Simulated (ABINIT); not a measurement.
# NaCl (Fm-3m): a self-consistent loop beyond G0W0, cycle by cycle

How far does self-consistency move the gap of NaCl (Fm-3m)?

Method: PBE and many-body steps on it, plane waves, in ABINIT 10.8.3.

The database entry behind the starting cell differs from later determinations by our own check (an axis about 0.4 % short against later determinations), so it need not match the best structure at ambient conditions.

**1. The starting structure**

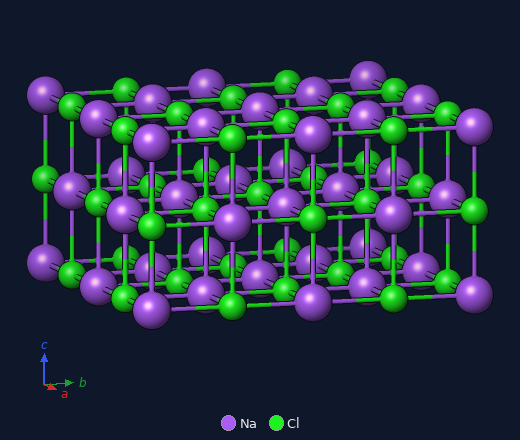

The cell as given, slightly off an axis (sodium purple, chlorine green). 2×2×1 cells are drawn. This picture shows the conventional cell, with its axes. Some periodic images of atoms are drawn too.

The cell and positions come from the Crystallography Open Database and are kept as given unless a step says otherwise.

**2. Empty states on the mesh, 4×4×4 mesh, 30 bands**

This step: ABINIT 10.8.3; DFT, PBE, plane waves, norm-conserving pseudopotentials.

The sums over transitions need many empty states on a uniform mesh; this step solves for them.

The input, run.abi:

```
acell 3*1.0 Angstrom
rprim 
  0.000000000000 2.810000000000 2.810000000000
  2.810000000000 0.000000000000 2.810000000000
  2.810000000000 2.810000000000 0.000000000000
ntypat 2
znucl 11 17
natom 2
typat 1 2
xred 
  0.000000000000 0.000000000000 0.000000000000
  0.500000000000 0.500000000000 0.500000000000
pp_dirpath "pseudos"
pseudos "Na.upf, Cl.upf"
ecut 38
ngkpt 4 4 4
nshiftk 1
shiftk 0 0 0
kptopt 1
chksymbreak 0
iscf -2
irdden 1
istwfk *1
nband 30
nbdbuf 4
tolwfr 1e-09
nstep 60
prtvol 0
indata_prefix "in"
outdata_prefix "out"
tmpdata_prefix "tmp"
```

Launch:

```console
OMP_NUM_THREADS=1 mpirun -n 4 abinit run.abi > log
```

Numbers of over 12 decimals in the logs are rounded to 6 here.

Log:

```text
.Version 10.8.3 of ABINIT. v10.8.2 released Aug 2026.

 Symmetries : space group Fm -3 m (#225); Bravais cF (face-center cubic)
[... echo of the input left out ...]
== DATASET  1 ==================================================================
-   mpi_nproc: 4, omp_nthreads: 1 (-1 if OMP is not activated)

--- !DatasetInfo
iteration_state: {dtset: 1, }
dimensions: {natom: 2, nkpt: 8, mband: 30, nsppol: 1, nspinor: 1, nspden: 1, mpw: 3383, }
cutoff_energies: {ecut:  38.0, pawecutdg:  -1.0, }
[...]
0.16946    0.38673    0.38673    0.38673    0.46359    0.46359    0.52942    0.61328
   0.61328    0.61328    0.86349    0.92179    0.92179    0.92179    0.99486    0.99486
   0.99486    1.06047    1.06047    1.24826    1.24826    1.24826
 prteigrs : prtvol=0 or 1, do not print more k-points.

== END DATASET(S) ==============================================================
================================================================================

 -outvars: echo values of variables after computation  --------
            nband          30
             nkpt           8
          spgroup         225
 [... the other variables as echoed above ...]

 Calculation completed.
```

Elapsed: 8.5 s, on 4 MPI ranks of Arm Neoverse N1, shared host; peak memory 0.28 GiB; 33 s of CPU time.

Numbers from this step:

- gap: 5.150 eV
- k of the valence top: 0, 0, 0
- k of the conduction bottom: 0, 0, 0
- least direct gap: 5.150 eV
- k points computed: 8
- lowest point of the top converged band, above the valence top: 27.90 eV

On this mesh the gap is 5.150 eV.

The density comes from a self-consistent run that is not shown.

**3. Screening, 4×4×4 mesh, 26 bands, screening to 87.1 eV**

The RPA dielectric matrix is built and inverted for each q.

This step: RPA screening on PBE, plane waves, norm-conserving pseudopotentials.

Edit run.abi of step 2 so:

```diff
@@ -20,10 +20,11 @@
 chksymbreak 0
-iscf -2
-irdden 1
 istwfk *1
-nband 30
-nbdbuf 4
-tolwfr 1e-09
-nstep 60
-prtvol 0
+occopt 1
+irdwfk 1
+optdriver 3
+nband 26
+ecuteps 3.2
+inclvkb 2
+awtr 1
+symchi 1
 indata_prefix "in"
```

Log:

```text
.Version 10.8.3 of ABINIT. v10.8.2 released Aug 2026.

 Symmetries : space group Fm -3 m (#225); Bravais cF (face-center cubic)
[... echo of the input left out ...]
== DATASET  1 ==================================================================
-   mpi_nproc: 4, omp_nthreads: 1 (-1 if OMP is not activated)

--- !DatasetInfo
iteration_state: {dtset: 1, }
dimensions: {natom: 2, nkpt: 8, mband: 26, nsppol: 1, nspinor: 1, nspden: 1, mpw: 3383, }
cutoff_energies: {ecut:  38.0, pawecutdg:  -1.0, }
electrons: {nelect:   1.60000000E+01, charge:   0.00000000E+00, occopt:   1.00000000E+00, tsmear:   1.00000000E-02, }

 SCREENING: Calculation of the susceptibility and dielectric matrices

 Based on a program developped by R.W. Godby, V. Olevano, G. Onida, and L. Reining.
 Incorporated in ABINIT by V. Olevano, G.-M. Rignanese, and M. Torrent.
.Using double precision arithmetic ; gwpc =  8

[... cell and pseudopotentials left out ...]
--------------------------------------------------------------------------------

 ==== K-mesh for the wavefunctions ====
 Number of points in the irreducible wedge :     8
[... list of points left out ...]
 Together with 48 symmetry operations and time-reversal symmetry
 yields    64 points in the full Brillouin Zone.

 ==== Q-mesh for the screening function ====
 Number of points in the irreducible wedge :     8
[... list of points left out ...]
 Together with 48 symmetry operations and time-reversal symmetry
 yields    64 points in the full Brillouin Zone.

 setmesh: FFT mesh size selected  =    27x   27x   27
          total number of points  =        19683

 vcoul_init : cutoff-mode = AUXILIARY_FUNCTION
 q-points for optical limit:   1
     1)      0.000010    0.000020    0.000030

- screening: taking advantage of time-reversal symmetry
- Maximum band index for partially occupied states nbvw = 8
- Remaining bands to be divided among processors   nbcw = 18
- Number of bands treated by each node ~4

 Number of electrons calculated from density =   16.0000; Expected =   16.0000
 average of density, n =  0.053429
 r_s =    1.6471
 omega_plasma =   22.2968 [eV]

 calculating chi0 at frequencies [eV] :
  1    0.000000E+00    0.000000E+00
  2    0.000000E+00    2.229681E+01

--------------------------------------------------------------------------------
  q-point number  1        q = ( 0.000000, 0.000000, 0.000000) [r.l.u.]
--------------------------------------------------------------------------------
[... chi0 elements left out ...]
 For q-point:  0.000010 0.000020 0.000030
  dielectric constant =   2.3555
  dielectric constant without local fields =   2.7714

  Average fulfillment of the sum rule on Im[epsilon] for q-point    1 :     26.52  [%]
[... wings left out ...]
  q-point number  2        q = ( 0.250000, 0.000000, 0.000000) [r.l.u.]
--------------------------------------------------------------------------------
[... chi0 elements left out ...]
  Average fulfillment of the sum rule on Im[epsilon] for q-point    2 :     42.63  [%]

 [... 6 further q-points ...]
```

Wall time 8 s (4 MPI ranks); peak memory 0.48 GiB.

This step gave:

```
ε∞ with local fields, on this mesh, along the program's q direction : 2.356
the same without local fields                                       : 2.771
plasma frequency                                                    : 22.30 eV
plane waves in the screening matrix                                 : 65
```

Local fields lower ε∞ by 15 %. On a Γ-centred mesh this coarse the value itself is usually too large, while a short band sum pulls it down.

**4. G0W0**

The self-energy is evaluated for the states that the input lists, and the levels follow from it, in one-shot runs by the linearised quasiparticle equation.

This step: G0W0 on PBE, plane waves, norm-conserving pseudopotentials.

Edit run.abi of step 3 so:

```diff
@@ -23,8 +23,15 @@
 irdwfk 1
-optdriver 3
+optdriver 4
 nband 26
+gwcalctyp 0
+ecutsigx 38
+symsigma 1
+nkptgw 1
+kptgw 
+  0.0000000000 0.0000000000 0.0000000000
+bdgw 
+  6 12
 ecuteps 3.2
-inclvkb 2
-awtr 1
-symchi 1
+irdscr 1
+ppmodel 1
 indata_prefix "in"
```

Log:

```text
.Version 10.8.3 of ABINIT. v10.8.2 released Aug 2026.

 Symmetries : space group Fm -3 m (#225); Bravais cF (face-center cubic)
[... echo of the input left out ...]
== DATASET  1 ==================================================================
-   mpi_nproc: 4, omp_nthreads: 1 (-1 if OMP is not activated)

--- !DatasetInfo
iteration_state: {dtset: 1, }
dimensions: {natom: 2, nkpt: 8, mband: 26, nsppol: 1, nspinor: 1, nspden: 1, mpw: 3383, }
cutoff_energies: {ecut:  38.0, pawecutdg:  -1.0, }
electrons: {nelect:   1.60000000E+01, charge:   0.00000000E+00, occopt:   1.00000000E+00, tsmear:   1.00000000E-02, }

 SIGMA: Calculation of the GW corrections

 Based on a program developped by R.W. Godby, V. Olevano, G. Onida, and L. Reining.
 Incorporated in ABINIT by V. Olevano, G.-M. Rignanese, and M. Torrent.
.Using double precision arithmetic ; gwpc =  8

[... cell and pseudopotentials left out ...]
--------------------------------------------------------------------------------

 ==== K-mesh for the wavefunctions ====
 Number of points in the irreducible wedge :     8
[... list of points left out ...]
 Together with 48 symmetry operations and time-reversal symmetry
 yields    64 points in the full Brillouin Zone.

 ==== Q-mesh for screening function ====
 Number of points in the irreducible wedge :     8
[... list of points left out ...]
 Together with 48 symmetry operations and time-reversal symmetry
 yields    64 points in the full Brillouin Zone.

 vcoul_init : cutoff-mode = AUXILIARY_FUNCTION
 q-points for optical limit:   1
     1)      0.000010    0.000020    0.000030
 setmesh: FFT mesh size selected  =    45x   45x   45
          total number of points  =        91125

 Number of electrons calculated from density =   16.0000; Expected =   16.0000
 average of density, n =  0.053429
 r_s =    1.6471
 omega_plasma =   22.2968 [eV]

 === KS Band Gaps ===
  >>>> For spin  1
   Minimum direct gap =   5.1497 [eV], located at k-point      :   0.0000  0.0000  0.0000
   Fundamental gap    =   5.1497 [eV], Top of valence bands at :   0.0000  0.0000  0.0000
                                       Bottom of conduction at :   0.0000  0.0000  0.0000
 SIGMA fundamental parameters:
 PLASMON POLE MODEL  1
 number of plane-waves for SigmaX                 3383
 number of plane-waves for SigmaC and W             65
 number of plane-waves for wavefunctions          3383
 number of bands                                    26
 number of independent spin polarizations            1
 number of spinorial components                      1
 number of k-points in IBZ                           8
 number of q-points in IBZ                           8
 number of symmetry operations                      48
 number of k-points in BZ                           64
 number of q-points in BZ                           64
 number of frequencies for dSigma/dE                 9
 frequency step for dSigma/dE [eV]                0.25
 number of omega for Sigma on real axis              0
 max omega for Sigma on real axis  [eV]           0.00
 zcut for avoiding poles [eV]                     0.10

 EPSILON^-1 parameters (SCR file):
 dimension of the eps^-1 matrix on file             65
 dimension of the eps^-1 matrix used                65
 number of plane-waves for wavefunctions          3383
 number of bands                                    26
 number of q-points in IBZ                           8
 number of frequencies                               2
 number of real frequencies                          1
 number of imag frequencies                          1

 matrix elements of self-energy operator (all in [eV])

 Perturbative Calculation

--- !SelfEnergy_ee
iteration_state: {dtset: 1, }
kpoint     : [   0.000,    0.000,    0.000, ]
spin       : 1
KS_gap     :    5.150
QP_gap     :    7.922
Delta_QP_KS:    2.772
data: !SigmaeeData |
     Band     E0 <VxcDFT>   SigX SigC(E0)      Z dSigC/dE  Sig(E)    E-E0       E
        6  -0.539 -14.493 -18.927   2.561   0.819  -0.221 -16.027  -1.533  -2.072
        7  -0.539 -14.493 -18.927   2.561   0.819  -0.221 -16.027  -1.533  -2.072
        8  -0.539 -14.493 -18.927   2.561   0.819  -0.221 -16.027  -1.533  -2.072
        9   4.611  -8.178  -4.163  -2.590   0.869  -0.150  -6.939   1.239   5.850
       10  10.523  -8.376  -3.599  -2.538   0.865  -0.156  -6.439   1.937  12.460
       11  10.523  -8.376  -3.599  -2.538   0.865  -0.156  -6.439   1.937  12.460
       12  10.523  -8.376  -3.599  -2.538   0.865  -0.156  -6.439   1.937  12.460

== END DATASET(S) ==============================================================
================================================================================

 -outvars: echo values of variables after computation  --------
           etotal      0.0000000000E+00
            nband          26
             nkpt           8
          spgroup         225
 [... the other variables as echoed above ...]

 Calculation completed.
```

It took 3.9 s on 4 MPI ranks; peak memory 0.59 GiB; 15 s of CPU time.

This step gave:

```
G0W0 gap on the points computed              : 7.922 eV
starting gap on the mesh                     : 5.150 eV
k of the valence top                         : 0, 0, 0
k of the conduction bottom                   : 0, 0, 0
Z at the valence top                         : 0.819
Z at the conduction bottom                   : 0.869
least direct G0W0 gap on the computed points : 7.922 eV
```

The gap on the mesh goes from 5.15 eV to 7.92 eV, a correction of +2.77 eV.

**5. Self-consistent COHSEX, cycle 1**

This step: self-consistent COHSEX on PBE, plane waves, norm-conserving pseudopotentials.

Edit run.abi of step 4 so:

```diff
@@ -25,13 +25,26 @@
 nband 26
-gwcalctyp 0
+gwcalctyp 27
 ecutsigx 38
-symsigma 1
-nkptgw 1
+symsigma 0
+nkptgw 8
 kptgw 
   0.0000000000 0.0000000000 0.0000000000
+  0.2500000000 0.0000000000 0.0000000000
+  0.5000000000 0.0000000000 0.0000000000
+  0.2500000000 0.2500000000 0.0000000000
+  0.5000000000 0.2500000000 0.0000000000
+  -0.2500000000 0.2500000000 0.0000000000
+  0.5000000000 0.5000000000 0.0000000000
+  -0.2500000000 0.5000000000 0.2500000000
 bdgw 
-  6 12
+  1 25
+  1 25
+  1 25
+  1 25
+  1 25
+  1 25
+  1 25
+  1 25
 ecuteps 3.2
 irdscr 1
-ppmodel 1
 indata_prefix "in"
```

Log:

```text
.Version 10.8.3 of ABINIT. v10.8.2 released Aug 2026.

 Symmetries : space group Fm -3 m (#225); Bravais cF (face-center cubic)
[... echo of the input left out ...]
== DATASET  1 ==================================================================
-   mpi_nproc: 4, omp_nthreads: 1 (-1 if OMP is not activated)

--- !DatasetInfo
iteration_state: {dtset: 1, }
dimensions: {natom: 2, nkpt: 8, mband: 26, nsppol: 1, nspinor: 1, nspden: 1, mpw: 3383, }
cutoff_energies: {ecut:  38.0, pawecutdg:  -1.0, }
electrons: {nelect:   1.60000000E+01, charge:   0.00000000E+00, occopt:   1.00000000E+00, tsmear:   1.00000000E-02, }

 SIGMA: Calculation of the GW corrections

 Based on a program developped by R.W. Godby, V. Olevano, G. Onida, and L. Reining.
 Incorporated in ABINIT by V. Olevano, G.-M. Rignanese, and M. Torrent.
.Using double precision arithmetic ; gwpc =  8

[... cell and pseudopotentials left out ...]
--------------------------------------------------------------------------------

 ==== K-mesh for the wavefunctions ====
 Number of points in the irreducible wedge :     8
[... list of points left out ...]
 Together with 48 symmetry operations and time-reversal symmetry
 yields    64 points in the full Brillouin Zone.

 ==== Q-mesh for screening function ====
 Number of points in the irreducible wedge :     8
[... list of points left out ...]
 Together with 48 symmetry operations and time-reversal symmetry
 yields    64 points in the full Brillouin Zone.

 vcoul_init : cutoff-mode = AUXILIARY_FUNCTION
 q-points for optical limit:   1
     1)      0.000010    0.000020    0.000030
 setmesh: FFT mesh size selected  =    45x   45x   45
          total number of points  =        91125

 Number of electrons calculated from density =   16.0000; Expected =   16.0000
[...]
QP_gap     :   12.632
Delta_QP_KS:    4.478
data: !SigmaeeData |
     Band     E_DFT   <VxcDFT>   E(N-1)  <Hhartree>   SigX  SigC[E(N-1)]    Z     dSigC/dE  Sig[E(N)]  DeltaE  E(N)_pert E(N)_diago
[...]
--- !SelfEnergy_ee
iteration_state: {dtset: 1, }
kpoint     : [  -0.250,    0.500,    0.250, ]
spin       : 1
KS_gap     :    9.609
QP_gap     :   14.283
Delta_QP_KS:    4.674
data: !SigmaeeData |
     Band     E_DFT   <VxcDFT>   E(N-1)  <Hhartree>   SigX  SigC[E(N-1)]    Z     dSigC/dE  Sig[E(N)]  DeltaE  E(N)_pert E(N)_diago
[...]
24    25.252   -10.726    25.252    35.978    -3.460    -5.140     1.000     0.000    -8.600     2.126    27.378    27.390
       25    28.107   -10.377    28.107    38.484    -2.997    -5.200     1.000     0.000    -8.197     2.179    30.287    30.363

 New Fermi energy :        1.887604E-02 Ha ,    5.136431E-01 eV
 New Exchange energy :    -9.327085E+00 Ha ,   -2.538029E+02 eV

 === QP Band Gaps ===
  >>>> For spin  1
   Minimum direct gap =   9.0336 [eV], located at k-point      :   0.0000  0.0000  0.0000
   Fundamental gap    =   9.0336 [eV], Top of valence bands at :   0.0000  0.0000  0.0000
                                       Bottom of conduction at :   0.0000  0.0000  0.0000

 writing QP data on file : out_QPS

 Convergence of QP corrections
 >>>>> For spin  1 <<<<<
.  kptgw no:  1; Maximum DeltaE = ( -16.405   0.000) for band index:  1
.  kptgw no:  2; Maximum DeltaE = ( -16.406   0.000) for band index:  1
.  kptgw no:  3; Maximum DeltaE = ( -16.406   0.000) for band index:  1
[...]
.  kptgw no:  7; Maximum DeltaE = ( -16.406   0.000) for band index:  1
.  kptgw no:  8; Maximum DeltaE = ( -16.406   0.000) for band index:  1

== END DATASET(S) ==============================================================
================================================================================

 -outvars: echo values of variables after computation  --------
           etotal      0.0000000000E+00
            nband          26
             nkpt           8
          spgroup         225
 [... the other variables as echoed above ...]

 Calculation completed.
```

Wall time 2.2 min (4 MPI ranks); peak memory 1.8 GiB.

Numbers from this step:

```yaml
quasiparticle_gap_on_the_mesh: 9.033 eV
gap_of_the_density_functional_on_the_mesh: 5.150 eV
k_of_the_valence_top: 0, 0, 0
k_of_the_conduction_bottom: 0, 0, 0
z_at_the_valence_top: 1
z_at_the_conduction_bottom: 1
least_direct_quasiparticle_gap_on_the_computed_points: 9.033 eV
```

Against G0W0 in ABINIT (4×4×4 mesh, 26 bands, screening to 87.1 eV, Godby-Needs plasmon pole), the gap moves by +1.111 eV.

(Part 1 of 3 ends here.)

[Paths, hosts, dates, memory and timing lines, banners, echoed tables and standing remarks are left out of the program output.]

[Logs are printed without paths, hosts, clocks, repeated set-up lines and the standing remarks that a program may print on its own settings, such as how far it seeks lower states.]

[Runs of the session that timed out or met a known fault of the program may be left out.]

[Hosts, paths, dates, database ids (printed as entryN), source tags and the programs' standing remarks are cut or masked in the printed files.]

[G0W0 gaps are taken among the corrected bands and points alone; a level outside them can change the order at an edge.]

[Where the unnamed code stands beside ABINIT at settings called matched, ABINIT's density can come from a denser mesh and the files from another edition; pairs whose starting gaps differed by over 0.03 eV were left out, so agreement reads better than it is.]
